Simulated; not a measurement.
# Ionisation of Sr¹⁰⁺: one atom, several choices of exchange strength α

Aim: the ionisation energy of Sr¹⁰⁺ ([Ar] 3d10) to Sr¹¹⁺ ([Ar] 3d9) for each choice of exchange strength α, and which comes nearest the tabulated value.

Program: a radial shooting solver on a logarithmic mesh, Libxc functionals. Level of theory: scalar-relativistic Kohn-Sham, spin-polarised, spherical densities, point nucleus; open shells are filled with parallel spins first. These are calculated values, not measurements, unless marked.

### Step 1. The system

| Item | Value |
| --- | --- |
| element | strontium (Z = 38) |
| charge | +10 |
| electrons | 28 |
| configuration | [Ar] 3d10 |
| ion | Sr¹¹⁺, [Ar] 3d9 |
| choices | α = 0.641; α = 0.667; α = 0.759; α = 0.853; α = 0.985 |

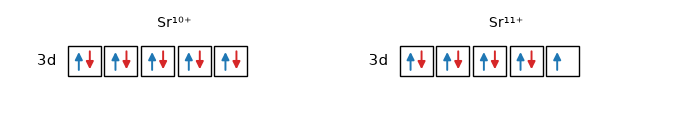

Outer shells as boxes.

### Step 2. α = 0.641: Sr¹⁰⁺

Settings of this run:

```text
Z 38
configuration [Ar] 3d10
relativity scalar-relativistic
functional xalpha 0.641
spin polarised
nucleus point
c 137.035999084
```

### Step 3. α = 0.641: Sr¹¹⁺

Settings of this run:

```text
Z 38
configuration [Ar] 3d9
relativity scalar-relativistic
functional xalpha 0.641
spin polarised
nucleus point
c 137.035999084
```

### Step 4. α = 0.667: Sr¹⁰⁺

Settings of this run:

```text
Z 38
configuration [Ar] 3d10
relativity scalar-relativistic
functional xalpha 0.667
spin polarised
nucleus point
c 137.035999084
```

### Step 5. α = 0.667: Sr¹¹⁺

Settings of this run:

```text
Z 38
configuration [Ar] 3d9
relativity scalar-relativistic
functional xalpha 0.667
spin polarised
nucleus point
c 137.035999084
```

### Step 6. α = 0.759: Sr¹⁰⁺

Settings of this run:

```text
Z 38
configuration [Ar] 3d10
relativity scalar-relativistic
functional xalpha 0.759
spin polarised
nucleus point
c 137.035999084
```

### Step 7. α = 0.759: Sr¹¹⁺

Settings of this run:

```text
Z 38
configuration [Ar] 3d9
relativity scalar-relativistic
functional xalpha 0.759
spin polarised
nucleus point
c 137.035999084
```

### Step 8. α = 0.853: Sr¹⁰⁺

Settings of this run:

```text
Z 38
configuration [Ar] 3d10
relativity scalar-relativistic
functional xalpha 0.853
spin polarised
nucleus point
c 137.035999084
```

### Step 9. α = 0.853: Sr¹¹⁺

Settings of this run:

```text
Z 38
configuration [Ar] 3d9
relativity scalar-relativistic
functional xalpha 0.853
spin polarised
nucleus point
c 137.035999084
```

### Step 10. α = 0.985: Sr¹⁰⁺

Settings of this run:

```text
Z 38
configuration [Ar] 3d10
relativity scalar-relativistic
functional xalpha 0.985
spin polarised
nucleus point
c 137.035999084
```

### Step 11. α = 0.985: Sr¹¹⁺

Settings of this run:

```text
Z 38
configuration [Ar] 3d9
relativity scalar-relativistic
functional xalpha 0.985
spin polarised
nucleus point
c 137.035999084
```

**Question.** What will these runs give? Wanted: for each run, exchange strength α; E(Sr¹⁰⁺); Δ-SCF; −ε(HOMO); <r> HOMO; error.

**Answer**, as computed:

| exchange strength α | E(Sr¹⁰⁺) (hartree) | Δ-SCF (eV) | −ε(HOMO) (eV) | <r> HOMO (bohr) | error (eV) |
| --- | --- | --- | --- | --- | --- |
| α = 0.641 | -3138.38335 | 320.02 | 299.65 | 0.4866 | -4.05 |
| α = 0.667 | -3142.01360 | 321.81 | 301.41 | 0.4855 | -2.26 |
| α = 0.759 | -3154.88853 | 328.17 | 307.71 | 0.4818 | +4.10 |
| α = 0.853 | -3168.09079 | 334.74 | 314.23 | 0.4780 | +10.67 |
| α = 0.985 | -3186.71102 | 344.10 | 323.51 | 0.4729 | +20.03 |

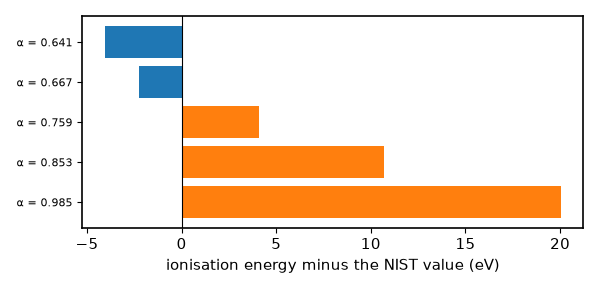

Each choice against the tabulated value.

The NIST Atomic Spectra Database lists 324.1 eV (measured). Nearest is α = 0.667 (-2.26 eV off), farthest α = 0.985 (+20.03 eV). The ionisation energies span 24.08 eV, the total energies of Sr¹⁰⁺ 1315 eV: most of the change in the total cancels in the difference. α = 2/3 is LDA exchange; there is no correlation term. The tabulated value is met near α = 0.70. Open shells are spherical and high-spin; term and fine-structure splittings are not resolved.

**Sources of the measured values.**

NIST Atomic Spectra Database reports: ionisation energy of Sr¹⁰⁺ 324.07 ± 0.15 eV.

Time and hardware: 10 timed runs behind this took 0.16 to 0.17 s of wall time each (median 0.17 s), on one thread (processor not recorded).
